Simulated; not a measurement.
**CH10ClInOSi3: one molecule under many settings**

How do the results and run time of CH10ClInOSi3 respond when the settings are drawn wide?

Method: the settings change from run to run; program: unnamed code, Gaussian basis.

### Step 1. The relaxed structure

The geometry comes from an earlier relaxation with PBE0-D4 in a triple-zeta def2 set; it is a stationary point, not always the lowest conformer. In takes a core potential in def2 sets; no spin-orbit term is included.

SMILES `O[C@@H](Cl)[Si@H]([SiH3])[SiH2][InH2]`, 17 atoms, charge 0, spin multiplicity 1.

Atoms are counted from 1 here; the program's logs count them from 0.

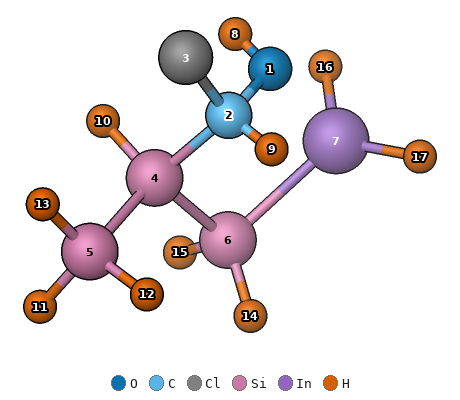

The geometry (colours as in the key); atoms are numbered from 1 in the order of the file.

### Step 2. revPBE0/def2-SVPD

This run has a grid of angular degree 47.

Input file in.yaml:

```yaml
crystal:
  periodic: [false, false, false]
  atoms:
    - {symbol: O, position_ang: [-0.183551, -2.150263, 0.027368]}
    - {symbol: C, position_ang: [0.433056, -1.143494, -0.757161]}
    - {symbol: Cl, position_ang: [0.495248, -1.662746, -2.468881]}
    - {symbol: Si, position_ang: [-0.434647, 0.566902, -0.570366]}
    - {symbol: Si, position_ang: [0.657410, 2.142313, -1.906688]}
    - {symbol: Si, position_ang: [-0.435783, 0.880474, 1.750093]}
    - {symbol: In, position_ang: [-0.309752, -1.606018, 2.450921]}
    - {symbol: H, position_ang: [-1.088257, -2.276483, -0.286249]}
    - {symbol: H, position_ang: [1.469798, -1.114629, -0.419470]}
    - {symbol: H, position_ang: [-1.821281, 0.301072, -1.059057]}
    - {symbol: H, position_ang: [0.098292, 3.490317, -1.621956]}
    - {symbol: H, position_ang: [2.101867, 2.137290, -1.549733]}
    - {symbol: H, position_ang: [0.510095, 1.843920, -3.354672]}
    - {symbol: H, position_ang: [0.744498, 1.715996, 2.112026]}
    - {symbol: H, position_ang: [-1.665730, 1.632259, 2.124972]}
    - {symbol: H, position_ang: [-1.786413, -2.485197, 2.629550]}
    - {symbol: H, position_ang: [1.215168, -2.271691, 2.899294]}
basis:
  gaussian: {orbitals: def2-SVPD, final_grid: {core_spheres: 20, valence_spheres: 16, degree: 47}}
hamiltonian: {xc: {name: revPBE0}}
output: {forces: true}
```

Started as:

```bash
$ dft run in.yaml --threads 2 --pin off --events-out ev --progress --plain --max-ram 32768MiB --backend cpu
```

The program printed:

```text
Functional definition: revPBE0
  name "revPBE0"
  cite "Zhang & Yang, Phys. Rev. Lett. 80, 890 (1998) doi:10.1103/PhysRevLett.80.890"
  cite "Adamo & Barone, J. Chem. Phys. 110, 6158 (1999) doi:10.1063/1.478522"
  cite "Perdew, Burke & Ernzerhof, Phys. Rev. Lett. 77, 3865 (1996) doi:10.1103/PhysRevLett.77.3865"
  parameter a = 0.25
  parameter kappa = 1.245
  parameter beta = 0.06672455060314922
  exchange = (1 - a)*pbe_x(kappa = kappa, mu = beta*pi^2/3) + a*exact_x
  correlation = pbe_c(beta = beta)
2575 factors; integrals over basis functions are off by at most 1.2e-3 eV
mean field evaluation 1: about -44552.7786 eV, gradient 4.0e1 eV
mean field evaluation 2: about -44548.9641 eV, gradient 6.0e1 eV
mean field evaluation 4: about -44555.9071 eV, gradient 1.9e0 eV
mean field evaluation 8: about -44555.9709 eV, gradient 1.7e-1 eV
mean field evaluation 16: about -44555.9709 eV, gradient 5.4e-5 eV
mean field -44555.97092368 eV, -1637.4017303233 hartree, gradient 5.4e-5 eV, S^2 0.000000; 0 other end points of the search recorded, 0 dependent functions left out
the calculation of the forces begins
reference -44555.97099575 eV, -1637.4017329718 hartree; 52, 52 occupied and 202, 202 virtual orbitals, 2575 factors
Total energy: -44555.97099575 eV, -1637.4017329718 hartree
Atom 0 at    -0.183551    -2.150263     0.027368 Å, force    -0.029333    -0.001046    -0.103284 eV/Å
Atom 1 at     0.433056    -1.143494    -0.757161 Å, force    -0.085481    -0.160344     0.147532 eV/Å
Atom 2 at     0.495248    -1.662746    -2.468881 Å, force     0.031435    -0.143037    -0.348312 eV/Å
Atom 3 at    -0.434647     0.566902    -0.570366 Å, force    -0.088189     0.165383     0.002412 eV/Å
Atom 4 at     0.657410     2.142313    -1.906688 Å, force     0.008794     0.053181    -0.031149 eV/Å
Atom 5 at    -0.435783     0.880474     1.750093 Å, force    -0.006960     0.036597     0.070222 eV/Å
Atom 6 at    -0.309752    -1.606018     2.450921 Å, force    -0.004576    -0.056284     0.148390 eV/Å
Atom 7 at    -1.088257    -2.276483    -0.286249 Å, force    -0.028003    -0.061402     0.024436 eV/Å
Atom 8 at     1.469798    -1.114629    -0.419470 Å, force     0.264667     0.008003     0.074964 eV/Å
Atom 9 at    -1.821281     0.301072    -1.059057 Å, force    -0.138875    -0.014342    -0.052684 eV/Å
Atom 10 at     0.098292     3.490317    -1.621956 Å, force    -0.051171     0.136786     0.023443 eV/Å
Atom 11 at     2.101867     2.137290    -1.549733 Å, force     0.148177     0.006850     0.031111 eV/Å
Atom 12 at     0.510095     1.843920    -3.354672 Å, force    -0.016424    -0.025163    -0.137944 eV/Å
Atom 13 at     0.744498     1.715996     2.112026 Å, force     0.122130     0.089082     0.048285 eV/Å
Atom 14 at    -1.665730     1.632259     2.124972 Å, force    -0.126547     0.077598     0.040350 eV/Å
Atom 15 at    -1.786413    -2.485197     2.629550 Å, force    -0.107294    -0.064349     0.021820 eV/Å
Atom 16 at     1.215168    -2.271691     2.899294 Å, force     0.107650    -0.047516     0.040409 eV/Å
Dipole moment:    -0.108971     0.161609    -0.084495 e Å
```

It took 23 s on 2 threads of AMD EPYC 7R13, shared host; peak memory 1.3 GiB.

Largest force 0.378 eV/Å, dipole 1.02 D.

### Step 3. B97/def2-SVPD

Set apart from the defaults: multiplicity 3, atoms shaken by 0.15 Å, the search for lower states set to off.

Input file in.yaml:

```yaml
crystal:
  periodic: [false, false, false]
  atoms:
    - {symbol: O, position_ang: [-0.129484, -2.175858, -0.131801]}
    - {symbol: C, position_ang: [0.437725, -1.368023, -0.654152]}
    - {symbol: Cl, position_ang: [0.460457, -1.846869, -2.512459]}
    - {symbol: Si, position_ang: [-0.580475, 0.381653, -0.391486]}
    - {symbol: Si, position_ang: [0.884291, 2.002866, -1.680841]}
    - {symbol: Si, position_ang: [-0.302700, 0.827255, 1.778382]}
    - {symbol: In, position_ang: [-0.298502, -1.781796, 2.714464]}
    - {symbol: H, position_ang: [-1.147783, -2.352854, -0.457815]}
    - {symbol: H, position_ang: [1.632194, -1.040504, -0.276270]}
    - {symbol: H, position_ang: [-1.815781, 0.031368, -1.080292]}
    - {symbol: H, position_ang: [0.044506, 3.509263, -1.759383]}
    - {symbol: H, position_ang: [1.986851, 2.127702, -1.723640]}
    - {symbol: H, position_ang: [0.374214, 1.793396, -3.386646]}
    - {symbol: H, position_ang: [0.911025, 1.730876, 2.143545]}
    - {symbol: H, position_ang: [-1.555787, 1.725389, 2.196479]}
    - {symbol: H, position_ang: [-1.704622, -2.324004, 2.565050]}
    - {symbol: H, position_ang: [1.140159, -2.219284, 2.758936]}
basis:
  gaussian: {orbitals: def2-SVPD}
magnetization: {spin_polarized: true, initial_magnetization: 2}
hamiltonian: {xc: {name: B97}}
scf: {lower_state_search: off}
```

Same command.

The program printed:

```text
Functional definition: B97
  name "B97"
  cite "Becke, J. Chem. Phys. 107, 8554 (1997) doi:10.1063/1.475007"
  parameter cx = 0.1943
  parameter cx0 = 0.8094
  parameter cx1 = 0.5073
  parameter cx2 = 0.7481
  parameter css0 = 0.1737
  parameter css1 = 2.3487
  parameter css2 = -2.4868
  parameter cos0 = 0.9454
  parameter cos1 = 0.7471
  parameter cos2 = -4.5961
  exchange = spin_sum(e_x_unif_s*poly(b97_u_x, cx0, cx1, cx2)) + cx*exact_x
  correlation = spin_sum(e_c_pw_same_spin*poly(b97_u_same, css0, css1, css2))
      + integral(e_c_pw_opposite_spin*poly(b97_u_opposite, cos0, cos1, cos2))
these checks for a lower state are left out or cut short: stability, starts, cluster_reference, orbital_swaps, neighbouring_geometries, increment
2365 factors; their error is unknown
mean field evaluation 1: about -44538.5488 eV, gradient 3.8e1 eV
mean field evaluation 2: about -44493.9110 eV, gradient 9.8e1 eV
mean field evaluation 4: about -44544.7510 eV, gradient 1.2e1 eV
mean field evaluation 8: about -44545.9724 eV, gradient 3.0e-1 eV
mean field evaluation 16: about -44546.2265 eV, gradient 7.0e-3 eV
mean field -44546.22649254 eV, -1637.0436290842 hartree, gradient 8.6e-6 eV, S^2 2.004953; 0 other end points of the search recorded, 0 dependent functions left out
reference -44546.22654872 eV, -1637.0436311485 hartree; 53, 51 occupied and 201, 203 virtual orbitals, 2365 factors
Total energy: -44546.22654872 eV, -1637.0436311485 hartree
Checks for a lower state left out: stability, starts, cluster_reference, orbital_swaps, neighbouring_geometries, increment
```

Wall time 34 s (2 threads of AMD EPYC 7R13, shared host); peak memory 1.5 GiB.

⟨S²⟩ 2.005.

### Step 4. B2GP-PLYP/def2-TZVPD

Options: atoms shaken by 0.08 Å, high accuracy.

Input file in.yaml:

```yaml
crystal:
  periodic: [false, false, false]
  atoms:
    - {symbol: O, position_ang: [-0.218170, -2.303710, 0.008001]}
    - {symbol: C, position_ang: [0.425832, -1.101538, -0.745903]}
    - {symbol: Cl, position_ang: [0.481923, -1.719867, -2.567522]}
    - {symbol: Si, position_ang: [-0.394886, 0.575932, -0.690360]}
    - {symbol: Si, position_ang: [0.499449, 2.176805, -2.027547]}
    - {symbol: Si, position_ang: [-0.477225, 0.969748, 1.809380]}
    - {symbol: In, position_ang: [-0.301718, -1.658749, 2.350340]}
    - {symbol: H, position_ang: [-1.072141, -2.369915, -0.245298]}
    - {symbol: H, position_ang: [1.403676, -1.086458, -0.517169]}
    - {symbol: H, position_ang: [-1.863743, 0.276288, -1.080806]}
    - {symbol: H, position_ang: [0.138603, 3.405361, -1.620712]}
    - {symbol: H, position_ang: [2.053085, 2.194296, -1.541090]}
    - {symbol: H, position_ang: [0.466070, 1.828923, -3.400453]}
    - {symbol: H, position_ang: [0.714735, 1.790950, 2.035438]}
    - {symbol: H, position_ang: [-1.765065, 1.708352, 2.238860]}
    - {symbol: H, position_ang: [-1.869073, -2.477964, 2.773021]}
    - {symbol: H, position_ang: [1.253135, -2.429407, 3.027186]}
basis:
  gaussian: {orbitals: def2-TZVPD}
hamiltonian: {xc: {name: B2GP-PLYP}}
accuracy: high
output: {forces: true}
```

Started as:

```bash
$ dft run in.yaml --threads 2 --pin off --events-out ev --progress --plain --max-ram 32768MiB --backend cuda --devices 0, --max-vram 18GiB
```

The program printed:

```text
Functional definition: B2GP-PLYP
  name "B2GP-PLYP"
  cite "Karton, Tarnopolsky, Lamère, Schatz & Martin, J. Phys. Chem. A 112, 12868 (2008) doi:10.1021/jp801805p"
  cite "Becke, Phys. Rev. A 38, 3098 (1988) doi:10.1103/PhysRevA.38.3098"
  cite "Lee, Yang & Parr, Phys. Rev. B 37, 785 (1988) doi:10.1103/PhysRevB.37.785"
  parameter a = 0.65
  parameter c = 0.36
  exchange = (1 - a)*b88_x + a*exact_x
  correlation = (1 - c)*lyp_c + c*(mp2_os + mp2_ss)
6916 factors; integrals over basis functions are off by at most 1.9e-8 eV
mean field evaluation 1: about -44530.6470 eV, gradient 3.6e1 eV
mean field evaluation 2: about -44530.7559 eV, gradient 3.6e1 eV
mean field evaluation 4: about -44533.5825 eV, gradient 4.7e0 eV
mean field evaluation 8: about -44533.6494 eV, gradient 1.5e-1 eV
mean field evaluation 16: about -44533.6494 eV, gradient 9.1e-5 eV
mean field -44533.64943790 eV, -1636.5814308512 hartree, gradient 6.3e-8 eV, S^2 0.000000; 0 other end points of the search recorded, 0 dependent functions left out
26 core orbitals not correlated: weight in the atoms' cores, before any rotation towards them, 1.000 or more for the frozen orbitals, at most 0.000 for the correlated occupied ones
reference -44533.64946863 eV, -1636.5814319803 hartree; 26, 26 occupied and 346, 346 virtual orbitals, 6916 factors
second order -39.46117993 eV of doubles, -0.00000000 eV of singles
the calculation of the forces begins
Total energy: -44547.85549340 eV, -1637.1034937616 hartree
Atom 0 at    -0.218170    -2.303710     0.008001 Å, force     5.947667     2.962068     0.881355 eV/Å
Atom 1 at     0.425832    -1.101538    -0.745903 Å, force    -3.867902    -3.228839    -2.193198 eV/Å
Atom 2 at     0.481923    -1.719867    -2.567522 Å, force    -0.033378     0.615102     1.366636 eV/Å
Atom 3 at    -0.394886     0.575932    -0.690360 Å, force    -2.716156     0.141745     1.924334 eV/Å
Atom 4 at     0.499449     2.176805    -2.027547 Å, force     3.895470    -2.444414     0.818124 eV/Å
Atom 5 at    -0.477225     0.969748     1.809380 Å, force    -0.608484    -0.701557    -1.176593 eV/Å
Atom 6 at    -0.301718    -1.658749     2.350340 Å, force     0.159489    -0.365016     1.116873 eV/Å
Atom 7 at    -1.072141    -2.369915    -0.245298 Å, force    -4.576341    -0.192334    -1.639210 eV/Å
Atom 8 at     1.403676    -1.086458    -0.517169 Å, force     3.325745    -0.414500     1.228020 eV/Å
Atom 9 at    -1.863743     0.276288    -1.080806 Å, force     0.922391     0.119870     0.123593 eV/Å
Atom 10 at     0.138603     3.405361    -1.620712 Å, force    -1.399980     2.992850     0.643386 eV/Å
Atom 11 at     2.053085     2.194296    -1.541090 Å, force    -1.649170    -0.191966    -0.715827 eV/Å
Atom 12 at     0.466070     1.828923    -3.400453 Å, force    -0.191364     0.003944    -1.241254 eV/Å
Atom 13 at     0.714735     1.790950     2.035438 Å, force     0.159524     0.217117     0.291637 eV/Å
Atom 14 at    -1.765065     1.708352     2.238860 Å, force     0.905855    -0.466044    -0.372494 eV/Å
Atom 15 at    -1.869073    -2.477964     2.773021 Å, force     0.774262     0.368291    -0.391896 eV/Å
Atom 16 at     1.253135    -2.429407     3.027186 Å, force    -1.047626     0.583683    -0.663489 eV/Å
Dipole moment:    -0.123203     0.407784    -0.333334 e Å
```

Run time: 32 s. Hardware: 1 × H100 (card shared with other runs) with 2 threads of AMD EPYC 7R13, shared host; peak host memory 6.6 GiB.

Largest force 6.703 eV/Å, dipole 2.60 D.

### Step 5. PBE0-DH/def2-TZVPD

This run has a grid of angular degree 11.

Input file in.yaml:

```yaml
crystal:
  periodic: [false, false, false]
  atoms:
    - {symbol: O, position_ang: [-0.183551, -2.150263, 0.027368]}
    - {symbol: C, position_ang: [0.433056, -1.143494, -0.757161]}
    - {symbol: Cl, position_ang: [0.495248, -1.662746, -2.468881]}
    - {symbol: Si, position_ang: [-0.434647, 0.566902, -0.570366]}
    - {symbol: Si, position_ang: [0.657410, 2.142313, -1.906688]}
    - {symbol: Si, position_ang: [-0.435783, 0.880474, 1.750093]}
    - {symbol: In, position_ang: [-0.309752, -1.606018, 2.450921]}
    - {symbol: H, position_ang: [-1.088257, -2.276483, -0.286249]}
    - {symbol: H, position_ang: [1.469798, -1.114629, -0.419470]}
    - {symbol: H, position_ang: [-1.821281, 0.301072, -1.059057]}
    - {symbol: H, position_ang: [0.098292, 3.490317, -1.621956]}
    - {symbol: H, position_ang: [2.101867, 2.137290, -1.549733]}
    - {symbol: H, position_ang: [0.510095, 1.843920, -3.354672]}
    - {symbol: H, position_ang: [0.744498, 1.715996, 2.112026]}
    - {symbol: H, position_ang: [-1.665730, 1.632259, 2.124972]}
    - {symbol: H, position_ang: [-1.786413, -2.485197, 2.629550]}
    - {symbol: H, position_ang: [1.215168, -2.271691, 2.899294]}
basis:
  gaussian: {orbitals: def2-TZVPD, final_grid: {core_spheres: 5, valence_spheres: 4, degree: 11}}
hamiltonian: {xc: {name: PBE0-DH}}
output: {forces: true}
```

Same command.

The program printed:

```text
Functional definition: PBE0-DH
  name "PBE0-DH"
  cite "Brémond & Adamo, J. Chem. Phys. 135, 024106 (2011) doi:10.1063/1.3604569"
  cite "Perdew, Burke & Ernzerhof, Phys. Rev. Lett. 77, 3865 (1996) doi:10.1103/PhysRevLett.77.3865"
  parameter a = 1/2
  parameter c = 1/8
  exchange = (1 - a)*pbe_x + a*exact_x
  correlation = (1 - c)*pbe_c + c*(mp2_os + mp2_ss)
2822 factors; integrals over basis functions are off by at most 9.5e-4 eV
mean field evaluation 1: about -44548.5248 eV, gradient 3.7e1 eV
mean field evaluation 2: about -44548.8172 eV, gradient 3.7e1 eV
mean field evaluation 4: about -44551.5155 eV, gradient 4.8e0 eV
mean field evaluation 8: about -44551.5695 eV, gradient 3.1e-1 eV
mean field evaluation 16: about -44551.5698 eV, gradient 1.9e-4 eV
mean field -44551.56975103 eV, -1637.2399902117 hartree, gradient 2.5e-6 eV, S^2 0.000000; 0 other end points of the search recorded, 0 dependent functions left out
26 core orbitals not correlated: weight in the atoms' cores, before any rotation towards them, 1.000 or more for the frozen orbitals, at most 0.000 for the correlated occupied ones
reference -44551.56980272 eV, -1637.2399921112 hartree; 26, 26 occupied and 346, 346 virtual orbitals, 2822 factors
second order -42.28325071 eV of doubles, -0.00000000 eV of singles
the calculation of the forces begins
Total energy: -44556.85520906 eV, -1637.4342272116 hartree
Atom 0 at    -0.183551    -2.150263     0.027368 Å, force    -0.010891     0.116133    -0.093814 eV/Å
Atom 1 at     0.433056    -1.143494    -0.757161 Å, force    -0.104520    -0.000192    -0.018454 eV/Å
Atom 2 at     0.495248    -1.662746    -2.468881 Å, force     0.005111    -0.000055     0.194044 eV/Å
Atom 3 at    -0.434647     0.566902    -0.570366 Å, force     0.036467    -0.084219    -0.097344 eV/Å
Atom 4 at     0.657410     2.142313    -1.906688 Å, force     0.032133     0.079731    -0.032517 eV/Å
Atom 5 at    -0.435783     0.880474     1.750093 Å, force    -0.017117     0.023713     0.064391 eV/Å
Atom 6 at    -0.309752    -1.606018     2.450921 Å, force    -0.036958     0.013748    -0.066020 eV/Å
Atom 7 at    -1.088257    -2.276483    -0.286249 Å, force     0.119131    -0.017988     0.057030 eV/Å
Atom 8 at     1.469798    -1.114629    -0.419470 Å, force    -0.064111    -0.031429    -0.059272 eV/Å
Atom 9 at    -1.821281     0.301072    -1.059057 Å, force     0.050421     0.024830     0.045758 eV/Å
Atom 10 at     0.098292     3.490317    -1.621956 Å, force     0.021028    -0.087894    -0.005992 eV/Å
Atom 11 at     2.101867     2.137290    -1.549733 Å, force    -0.084299     0.002281    -0.030183 eV/Å
Atom 12 at     0.510095     1.843920    -3.354672 Å, force     0.010658     0.008425     0.097318 eV/Å
Atom 13 at     0.744498     1.715996     2.112026 Å, force    -0.056775    -0.047974    -0.013443 eV/Å
Atom 14 at    -1.665730     1.632259     2.124972 Å, force     0.069023    -0.036700    -0.016570 eV/Å
Atom 15 at    -1.786413    -2.485197     2.629550 Å, force     0.080263     0.042578    -0.032939 eV/Å
Atom 16 at     1.215168    -2.271691     2.899294 Å, force    -0.049565    -0.004988     0.008006 eV/Å
Dipole moment:    -0.107218     0.152962    -0.087983 e Å
```

Wall time 11 s (1 × H100 (card shared with other runs) with 2 threads of AMD EPYC 7R13, shared host); peak host memory 3 GiB.

Largest force 0.194 eV/Å, dipole 0.99 D.

### Step 6. B97M-V/ANO-RCC-VTZP

Set apart from the defaults: a point charge of 2.00 e beside it, high accuracy.

Edit in.yaml of step 5 so:

```diff
@@ -21,4 +21,5 @@
 basis:
-  gaussian: {orbitals: def2-TZVPD, final_grid: {core_spheres: 5, valence_spheres: 4, degree: 11}}
-hamiltonian: {xc: {name: PBE0-DH}}
+  gaussian: {orbitals: ANO-RCC-VTZP, point_charges: [{charge: 2.00, position_ang: [4.836, -0.912, -0.220]}]}
+hamiltonian: {xc: {name: B97M-V}}
+accuracy: high
 output: {forces: true}
```

Launched as before.

The program printed:

```text
Functional definition: B97M-V
  name "B97M-V"
  cite "Mardirossian & Head-Gordon, J. Chem. Phys. 142, 074111 (2015) doi:10.1063/1.4907719"
  cite "Becke, J. Chem. Phys. 107, 8554 (1997) doi:10.1063/1.475007"
  cite "Vydrov & Van Voorhis, J. Chem. Phys. 133, 244103 (2010) doi:10.1063/1.3521275"
  # Of w^i u^j: cxij and so on, Table III.
  parameter cx00 = 1.000
  parameter cx01 = 1.308
  parameter cx02 = 1.901
  parameter cx10 = 0.416
  parameter cx11 = 3.070
  parameter css00 = 1.000
  parameter css02 = -1.855
  parameter css10 = -5.668
  parameter css32 = -20.497
  parameter css42 = -20.364
  parameter cos00 = 1.000
  parameter cos01 = 1.573
  parameter cos03 = -6.298
  parameter cos10 = 2.535
  parameter cos32 = -6.427
  parameter b = 6.0
  parameter c = 0.01
  gx(w, u) = cx00 + cx01*u + cx02*u^2 + (cx10 + cx11*u)*w
  gss(w, u) = css00 + css02*u^2 + css10*w + (css32*w^3 + css42*w^4)*u^2
  gos(w, u) = cos00 + cos01*u + cos03*u^3 + cos10*w + cos32*w^3*u^2
  exchange = spin_sum(e_x_unif_s*gx(b97_w, b97_u_x))
  correlation = spin_sum(e_c_pw_mod_same_spin*gss(b97_w, b97_u_same))
      + integral(e_c_pw_mod_opposite_spin*gos(b97_w_opposite, b97_u_opposite)) + vv10(b, c)
7669 factors; integrals over basis functions are off by at most 5.0e-9 eV
mean field evaluation 1: about -199477.1350 eV, gradient 5.7e1 eV
mean field evaluation 2: about -199424.6372 eV, gradient 1.4e2 eV
mean field evaluation 4: about -199475.5956 eV, gradient 3.3e1 eV
mean field evaluation 8: about -199477.1187 eV, gradient 2.7e1 eV
mean field evaluation 16: about -199485.0427 eV, gradient 4.3e-2 eV
mean field evaluation 32: about -199485.0188 eV, gradient 1.5e-1 eV
mean field -199485.04270039 eV, -7330.9401034208 hartree, gradient 7.9e-8 eV, S^2 0.000000; 2 other end points of the search recorded, 0 dependent functions left out
the calculation of the forces begins
reference -199485.04271663 eV, -7330.9401040176 hartree; 66, 66 occupied and 338, 338 virtual orbitals, 7669 factors
Total energy: -199485.04271663 eV, -7330.9401040176 hartree
Relativity: scalar
Atom 0 at    -0.183551    -2.150263     0.027368 Å, force     0.280363     0.086264     0.007639 eV/Å
Atom 1 at     0.433056    -1.143494    -0.757161 Å, force    -0.355100    -0.305363    -0.234031 eV/Å
Atom 2 at     0.495248    -1.662746    -2.468881 Å, force     0.253084     0.085399     0.214960 eV/Å
Atom 3 at    -0.434647     0.566902    -0.570366 Å, force    -0.105560    -0.216909    -0.343551 eV/Å
Atom 4 at     0.657410     2.142313    -1.906688 Å, force    -0.362665     0.437727    -0.285523 eV/Å
Atom 5 at    -0.435783     0.880474     1.750093 Å, force    -0.028438     0.822210     0.084226 eV/Å
Atom 6 at    -0.309752    -1.606018     2.450921 Å, force    -0.621716    -0.660555     0.065430 eV/Å
Atom 7 at    -1.088257    -2.276483    -0.286249 Å, force     0.157691    -0.084515    -0.036784 eV/Å
Atom 8 at     1.469798    -1.114629    -0.419470 Å, force     0.880750     0.508999     0.461660 eV/Å
Atom 9 at    -1.821281     0.301072    -1.059057 Å, force     0.142855    -0.014633     0.018390 eV/Å
Atom 10 at     0.098292     3.490317    -1.621956 Å, force     0.147004    -0.139694     0.053323 eV/Å
Atom 11 at     2.101867     2.137290    -1.549733 Å, force     0.264146    -0.232552     0.175730 eV/Å
Atom 12 at     0.510095     1.843920    -3.354672 Å, force     0.041849    -0.126062     0.158023 eV/Å
Atom 13 at     0.744498     1.715996     2.112026 Å, force     0.102012    -0.112038     0.062273 eV/Å
Atom 14 at    -1.665730     1.632259     2.124972 Å, force     0.112917    -0.098027    -0.023524 eV/Å
Atom 15 at    -1.786413    -2.485197     2.629550 Å, force    -0.045487     0.076961    -0.026299 eV/Å
Atom 16 at     1.215168    -2.271691     2.899294 Å, force     0.649948     0.132766    -0.151844 eV/Å
Dipole moment:    -2.488054     0.666719     0.483586 e Å
```

Wall time 3.3 min (1 × H100 (card shared with other runs) with 2 threads of AMD EPYC 7R13, shared host); peak host memory 3 GiB.

Largest force 1.117 eV/Å, dipole 12.59 D.

(Part 1 of 2 ends here.)
